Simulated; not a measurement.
# Mode Grüneisen parameters of ZnAu

ZnAu in the cubic space group Pm3̄m; a = 3.186 Å. Phonons computed with PBE by linear response on a 4 × 4 × 4 mesh of wavevectors (a plane-wave cutoff of 420 eV and 16 × 16 × 16 k-points).

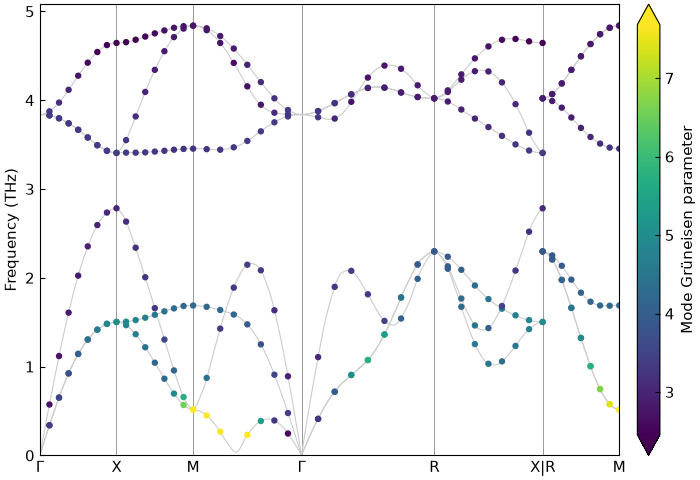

The Grüneisen parameter of a mode, −d ln ω / d ln V, tells how its frequency responds to a change of volume; here it comes from phonons at 98.5 and 101.5 % of the volume. Apart from Γ itself it runs on this path from 2.36 (at X, 4.64 THz) to 18.59 (between M and Γ, about 25 % of the way from M, 0.27 THz). All the modes shown soften when the crystal expands.

Cost of the run (DFPT phonons, PBE, ZnAu, 2 atoms, k-mesh 16×16×16, cutoff 420 eV, q-mesh 4×4×4): 10 min of wall time on 4 threads of Arm Neoverse V1, shared host.
